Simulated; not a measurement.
**CO2: response properties**

The task, for CO2: compute the phonons at Γ and, if it has a gap, its response to an electric field and compute the elastic constants.

Computed with an electronic-structure code (DFT PBE, scalar-relativistic, plane waves, PAW, unless a step's input says otherwise).

1 further run of the same task is left out (set aside as unsound or not needed).

### Step 1. The starting structure

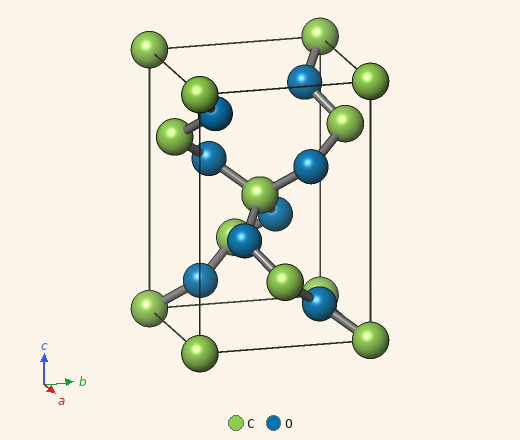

The starting structure, seen slightly off an axis (carbon green, oxygen blue). Atoms on the faces are drawn again on the opposite ones. The cell drawn here is the conventional one.

Structure file:

```
C O
1.0
    -1.98256    1.98256    2.99101
     1.98256   -1.98256    2.99101
     1.98256    1.98256   -2.99101
C O
2 4
Direct
  0.00000 0.00000 0.00000
  0.75000 0.25000 0.50000
  0.37500 0.28930 0.41430
  0.71070 0.12500 0.08570
  0.87500 0.96070 0.58570
  0.03930 0.62500 0.91430
```

It is the result of an earlier relaxation at this level (volume 7.84 Å³/atom; gap on the mesh: 7.71 eV).

### Step 2. Phonons at the zone centre

input.yaml

```yaml
crystal:
  lattice:
    - [-1.9825585189, 1.9825585189, 2.99100948]
    - [1.9825585189, -1.9825585189, 2.99100948]
    - [1.9825585189, 1.9825585189, -2.99100948]
  atoms:
    - { symbol: C, position: [0.0, 0.0, 0.0] }
    - { symbol: C, position: [0.75, 0.25, 0.5] }
    - { symbol: O, position: [0.375, 0.2892958949, 0.4142958949] }
    - { symbol: O, position: [0.7107041051, 0.125, 0.0857041051] }
    - { symbol: O, position: [0.875, 0.9607041051, 0.5857041051] }
    - { symbol: O, position: [0.0392958949, 0.625, 0.9142958949] }
basis:
  ecutwfc: 420
kpoints:
  mp_grid: { grid: [4, 4, 4] }
hamiltonian:
  xc: pbe
scf:
  occupations: { method: fixed }
output:
  eigenvalues: true
phonons:
  method: dfpt
  dielectric: true
  rigid_motions: translations
  eigenvectors: true
```

Command:

```bash
$ dft run input.yaml --threads 1 --pin off --max-ram 2560MiB --backend cpu --events-out ev --progress --plain --runs-dir out
```

Log:

```text
Warning: RAYON_NUM_THREADS=1 ignored (pool sized by the plan → 1); use --threads N
Engine: dft, aarch64-unknown-linux-gnu
Pseudopotentials: kind: paw
Pseudopotential: C, paw, valence charge 4, recommended cutoff 420 eV (normal), C.paw
Pseudopotential: O, paw, valence charge 6, recommended cutoff 420 eV (normal), O.paw
Functional definition: PBE
  parameter kappa = 0.804
  parameter beta = 0.06672455060314922
  exchange = pbe_x(kappa = kappa, mu = beta*pi^2/3)
  correlation = pbe_c(beta = beta)
Crystal: 6 atoms, lattice volume = 47.025 Å³
Basis set: ecut = 420 eV, 909 PW (Γ), exchange–correlation on 64×64×64 points (8 copies of the dense FFT grid, shifted against one another)
Bands: 22, of which v1, the nominal top of the filled ones, is band 16 counted from 1 (15 counted from 0)
Symmetry: 8 space group operations
k-points: 36 of 64 (irreducible under 1 space group operation, time reversal used)
Non-local potential: C, projectors of the file, l = 0: 2, l = 1: 2, l = 2: 1
Non-local potential: O, projectors of the file, l = 0: 2, l = 1: 2, l = 2: 1
PAW form: soft (Blöchl's): semilocal exchange-correlation on the pseudo side does not see the compensation charge
PAW one-centre angular grid: C, 110 points (default); XC on 64 Gauss nodes
PAW one-centre angular grid: O, 110 points (default); XC on 64 Gauss nodes
Initial density: superposition of atomic densities (neutral atoms: chi_scale 0, normalization atom), corrected by the library's trained network
Initial wavefunctions: pseudopotential atomic-orbital guess
Functional: x = pbe(κ = 0.804, μ = 0.2195149727645171), c = pbe(β = 0.06672455060314922)
SCF iter   1: F=—  HF=-2766.904653 eV  |F-HF|=—  |Δ(HF+E_count)|=         —  Δρ=5.91e-3  dr2=1.02e-2  ethr=1.77e-3  ⟨swp⟩=5.2  Hψ=3096  notcnv=0  defer=135
preconditioner: auto → none  [insulator: Δε(μ)=7.761 eV  Ē_g=18.937 eV  n_scr=14 (ndim 8)  ℏωp=30.6 eV  f_vac=0.040  ε∞_Penn≈3.6]
SCF iter   2: F=—  HF=-2766.904594 eV  |F-HF|=—  |Δ(HF+E_count)|=   5.97e-5  Δρ=2.94e-3  dr2=1.49e-3  ethr=3.17e-5  ⟨swp⟩=2.2  Hψ=1592  notcnv=0  defer=143
SCF iter   3: F=—  HF=-2766.904706 eV  |F-HF|=—  |Δ(HF+E_count)|=   1.12e-4  Δρ=1.32e-3  dr2=1.75e-4  ethr=4.64e-6  ⟨swp⟩=2.0  Hψ=1226  notcnv=0  defer=143
SCF iter   4: F=—  HF=-2766.904982 eV  |F-HF|=—  |Δ(HF+E_count)|=   2.76e-4  Δρ=3.22e-4  dr2=1.09e-5  ethr=5.47e-7  ⟨swp⟩=2.9  Hψ=1377  notcnv=0  defer=72
SCF iter   5: F=—  HF=-2766.905006 eV  |F-HF|=—  |Δ(HF+E_count)|=   2.38e-5  Δρ=3.46e-5  dr2=1.48e-7  ethr=3.42e-8  ⟨swp⟩=2.8  Hψ=1402  notcnv=0  defer=71
SCF iter   6: F=—  HF=-2766.905005 eV  |F-HF|=—  |Δ(HF+E_count)|=   1.09e-6  Δρ=2.53e-6  dr2=1.02e-9  ethr=4.62e-10  ⟨swp⟩=2.0  Hψ=1289  notcnv=0  defer=71
SCF iter   7: F=-2766.905005 eV  HF=-2766.905005 eV  |F-HF|=1.73e-11  |Δ(HF+E_count)|=   2.77e-9  Δρ=3.50e-7  dr2=1.82e-11  ethr=1.00e-12  ⟨swp⟩=12.9  Hψ=5095  notcnv=0
SCF 1 converged in 7 iterations: F = -2766.905005 eV  dr2 = 1.82e-11
NSCF: frozen V_eff on 3 k-points
DFPT response loops at Γ: preconditioner auto → none (the input reference at scf.mixing.eps_inf says where Resta's filter doesn't serve); β = 0.50; Broyden in place of MSR1
── the response to a field inside a basis, on 4×4×4 k-points: an SCF that follows is theirs, and a resumed run solves both again ──
Bands: 17, of which v1, the nominal top of the filled ones, is band 16 counted from 1 (15 counted from 0)
k-points: 11 of 64 (time reversal used)
Initial density: handed on by an earlier stage of this run
Initial wavefunctions: pseudopotential atomic-orbital guess (no wavefunctions were taken with the density)
Eigensolver: Dense (11 Hₖ)
SCF iter   1: F=—  HF=-2766.908718 eV  |F-HF|=—  |Δ(HF+E_count)|=         —  Δρ=6.15e-4  dr2=2.82e-5  ethr=1.00e-1
preconditioner: auto → none  [insulator: Δε(μ)=7.925 eV  Ē_g=16.957 eV  n_scr=14 (ndim 8)  ℏωp=30.6 eV  f_vac=0.042  ε∞_Penn≈4.3]
SCF iter   2: F=—  HF=-2766.908732 eV  |F-HF|=—  |Δ(HF+E_count)|=   1.40e-5  Δρ=2.76e-4  dr2=5.90e-6  ethr=8.82e-8
SCF iter   3: F=—  HF=-2766.908739 eV  |F-HF|=—  |Δ(HF+E_count)|=   7.40e-6  Δρ=8.41e-5  dr2=1.50e-6  ethr=1.84e-8
SCF iter   4: F=-2766.908739 eV  HF=-2766.908739 eV  |F-HF|=1.05e-8  |Δ(HF+E_count)|=   1.70e-7  Δρ=1.82e-5  dr2=6.62e-8  ethr=4.70e-9
SCF 1 converged in 4 iterations: F = -2766.908739 eV  dr2 = 6.62e-8
DFPT response loops at Γ: mixed as the last ones told, above
SCF converged after 7 iterations
Free energy (F): -2766.905005 eV
Harris-Foulkes:  -2766.905005 eV  (|F-HF|=1.73e-11)
Internal energy: -2766.905005 eV  (E = F + TS)
E sigma→0 (E₀):  -2766.905005 eV
Fermi energy:    4.961811 eV
--- Per-component energies (eV) ---
  E_band       = -115.689111
  E_kinetic    = 881.831998
  E_local      = -1773.781722  (includes V_loc(G=0)·N_el)
  E_nonlocal   = 244.164866
  E_hartree    = 590.297060
  E_xc         = -387.577961
  E_vxc        = -491.236551  (∫ρ·V_xc dr)
  E_paw        = -831.670830  (= ΣΔE_a)
  E_vpaw       = -157.271803  (= ΣTr[D̂ρ^β])
  E_aug_tail   = 0.010050  (compensation charges beyond the density's cutoff)
  E_ewald      = -1490.178465
  E_smearing   = -0.000000  (= −TS)
  E_closure    = 0.000000  (closes the sum)
  Σ components = -2766.905005   (vs F -2766.905005, Δ=0.00e0)
--- Band table (eV; the first three rows and the last of 36) ---
  k-point 0: bands = ["-18.9482", "-13.9109", "-13.9109", "-13.2275", "-9.5541", "-4.6287", "-4.6287", "-3.3409", "0.5011", "1.3548", "2.5868", "3.7794", "3.7794", "4.0899", "4.0899", "4.5385", "12.6687", "14.0757", "14.2170", "14.2170", "17.2687", "17.5043"]
  k-point 1: bands = ["-18.4157", "-15.0953", "-14.0012", "-13.5266", "-8.3394", "-5.2802", "-3.8903", "-2.8320", "0.0397", "2.0837", "2.4951", "2.8882", "3.7941", "3.7983", "4.2243", "4.3704", "13.0213", "14.0935", "14.8680", "14.9604", "16.9825", "17.7815"]
  k-point 2: bands = ["-16.9765", "-16.9765", "-13.9544", "-13.9544", "-6.5191", "-6.5191", "-2.7805", "-2.7805", "0.4515", "0.4515", "2.3159", "2.3159", "4.3169", "4.3169", "4.4535", "4.4535", "13.8317", "13.8317", "14.8661", "14.8661", "16.6867", "16.6867"]
  k-point 35: bands = ["-16.9387", "-16.9387", "-14.1758", "-14.1758", "-5.5250", "-5.5250", "-3.3615", "-3.3615", "1.7440", "1.7440", "1.8560", "1.8560", "2.1302", "2.1302", "4.9618", "4.9618", "13.8968", "13.8968", "15.5692", "15.5692", "16.3896", "16.3896"]
--- Phonons (Γ-DFPT): 5 representative perturbations + reference, on 36 of 64 k-points (Σ response iterations 18) ---
  k mesh reduced under 1 symmetry operation, with k and −k counted as one. Each operation leaves every solved perturbation unchanged. A smaller set is not considered because the run solves the response to a homogeneous field
  ASR residual: 1.071e-4 → 0.000e0 eV/Å²; symmetrization residual: 9.561e-7 eV/Å²
  ASR residual per site (eV/Å²): 1.07e-4 1.07e-4 5.96e-5 5.96e-5 5.96e-5 5.96e-5
  Γ frequencies (cm⁻¹): 0.00 0.00 0.00 336.75 336.75 524.35 624.84 667.95 772.79 810.61 810.61 849.60 849.60 850.05 1029.34 1029.34 1049.56 1066.87
  ε∞ (high-frequency dielectric tensor):
        3.199674     0.000000     0.000000
        0.000000     3.199674     0.000000
        0.000000     0.000000     3.178428
  ε⁰ (static dielectric tensor: ions relaxed, cell fixed):
        6.682601    -0.000000    -0.000000
       -0.000000     6.682601    -0.000000
       -0.000000    -0.000000     6.730515
  ε⁰ − ε∞ (ionic part):
        3.482927    -0.000000    -0.000000
       -0.000000     3.482927    -0.000000
       -0.000000    -0.000000     3.552088
  softest optical mode at Γ: 336.75 cm⁻¹; the repairs (sum rule, projections) moved no ω² at Γ by more than (1.69 cm⁻¹)²
  Born effective charges Z* (e; rows j = field, columns β = displacement):
    site 0:
         2.93108   -0.78627    0.00000
         0.78627    2.93108    0.00000
        -0.00000   -0.00000    2.84768
    site 1:
         2.93108    0.78627    0.00000
        -0.78627    2.93108    0.00000
         0.00000   -0.00000    2.84768
    site 2:
        -0.92725    0.00000    0.00000
        -0.00000   -2.00383   -0.87162
         0.00000   -0.74427   -1.42384
    site 3:
        -2.00383    0.00000    0.87162
        -0.00000   -0.92725   -0.00000
         0.74427   -0.00000   -1.42384
    site 4:
        -0.92725   -0.00000    0.00000
        -0.00000   -2.00383    0.87162
         0.00000    0.74427   -1.42384
    site 5:
        -2.00383   -0.00000   -0.87162
        -0.00000   -0.92725   -0.00000
        -0.74427    0.00000   -1.42384
  Z* charge neutrality: 3.296e-3 e pre-enforcement
  solved inside a basis spanned on kpoints, on 4×4×4 k-points, its susceptibility summed on 6×6×8: ε∞ is read to err by 7.5e-3, Z* by 1.0e-2 e (field_mesh: kpoints solves on kpoints); Z* is corrected for what the basis lacks
  optical modes at Γ without the LO–TO term, one row a degenerate level:
      ω (cm⁻¹)  modes    IR ((D/Å)²/amu)
        336.75      2             0.4885
        524.35      1             0.0000
        624.84      1             0.0000
        667.95      1            17.0266
        772.79      1             0.0000
        810.61      2            89.7630
        849.60      2             0.8859
        850.05      1            29.0148
       1029.34      2            12.1228
       1049.56      1             0.0000
       1066.87      1             0.0000
  optical modes at Γ + LO–TO along q̂ = [1.0000, 0.0000, 0.0000]:
      ω (cm⁻¹)  modes    IR ((D/Å)²/amu)
        336.75      1             0.2443
        339.00      1             0.0471
        524.35      1             0.0000
        624.84      1             0.0000
        667.95      1            17.0266
        772.79      1             0.0000
        810.61      1            44.8815
        849.18      1             0.0058
        849.60      1             0.4429
        850.05      1            29.0148
        987.79      1             3.7922
       1029.34      1             6.0614
       1049.56      1             0.0000
       1066.87      1             0.0000
       1213.24      1            47.7849
  optical modes at Γ + LO–TO along q̂ = [0.0000, 1.0000, 0.0000]:
      ω (cm⁻¹)  modes    IR ((D/Å)²/amu)
        336.75      1             0.2443
        339.00      1             0.0471
        524.35      1             0.0000
        624.84      1             0.0000
        667.95      1            17.0266
        772.79      1             0.0000
        810.61      1            44.8815
        849.18      1             0.0058
        849.60      1             0.4429
        850.05      1            29.0148
        987.79      1             3.7922
       1029.34      1             6.0614
       1049.56      1             0.0000
       1066.87      1             0.0000
       1213.24      1            47.7849
  optical modes at Γ + LO–TO along q̂ = [0.0000, 0.0000, 1.0000]:
      ω (cm⁻¹)  modes    IR ((D/Å)²/amu)
        336.75      2             0.4885
        524.35      1             0.0000
        624.84      1             0.0000
        724.38      1             1.4032
        772.79      1             0.0000
        810.61      2            89.7630
        849.60      2             0.8859
       1029.34      2            12.1228
       1049.56      1             0.0000
       1066.87      1             0.0000
       1140.62      1            44.6382
```

Wall time 54 s (1 thread of Arm Neoverse V2, shared host); peak memory 0.48 GiB.

Optical levels at the zone centre, without the three acoustic modes and without the macroscopic field of LO modes (i: imaginary):

```csv
cm⁻¹,THz,modes,IR intensity ((D/Å)²/amu)
337,10.10,2,0.49
524,15.72,1,0.00
625,18.73,1,0.00
668,20.02,1,17.03
773,23.17,1,0.00
811,24.30,2,89.76
850,25.47,2,0.89
850,25.48,1,29.01
1029,30.86,2,12.12
1050,31.46,1,0.00
1067,31.98,1,0.00
```

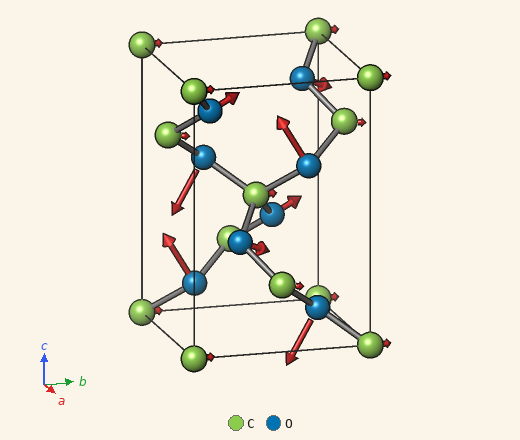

Displacements in the lowest optical mode (337 cm⁻¹), as red arrows in proportion to each atom's move. It is one member of a degenerate level, so its direction within the level is arbitrary.

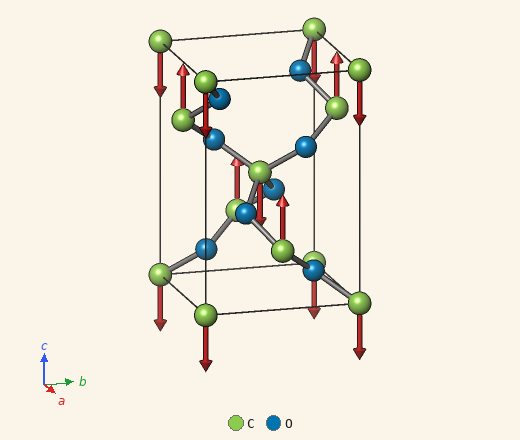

Displacements in the highest mode (1067 cm⁻¹), as red arrows in proportion to each atom's move.

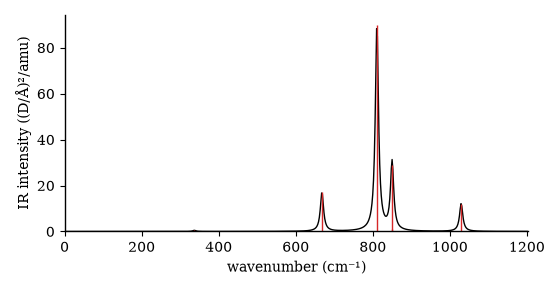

Infrared lines of the transverse modes: the levels as red sticks, and their sum with Lorentzian lines 10 cm⁻¹ wide (a width chosen for the drawing).

Diagonal Born charges in e, distinct sites:

```csv
atom,Z*xx,Z*yy,Z*zz,mean
C1,2.93,2.93,2.85,2.90
O3,-0.93,-2.00,-1.42,-1.45
```

Each polar mode adds Δε = (4.92064×10⁷/V)·S/ν² along z (S its oscillator strength in e²/amu, ν in cm⁻¹, V = 47.03 Å³):

```csv
ν (cm⁻¹),S_zz,Δε
668.0,0.7380,1.73
850.0,1.2576,1.82
```

The sum is 3.55; with ε∞,zz = 3.18 that makes 6.73, and the run's static tensor has 6.73.

For a wave vector along z the longitudinal modes lie at 724, 1141 cm⁻¹. The Lyddane–Sachs–Teller product Π(ν_LO/ν_TO)² = 2.12 matches ε0/ε∞ = 2.12.

(Continued in part 2 of 2.)
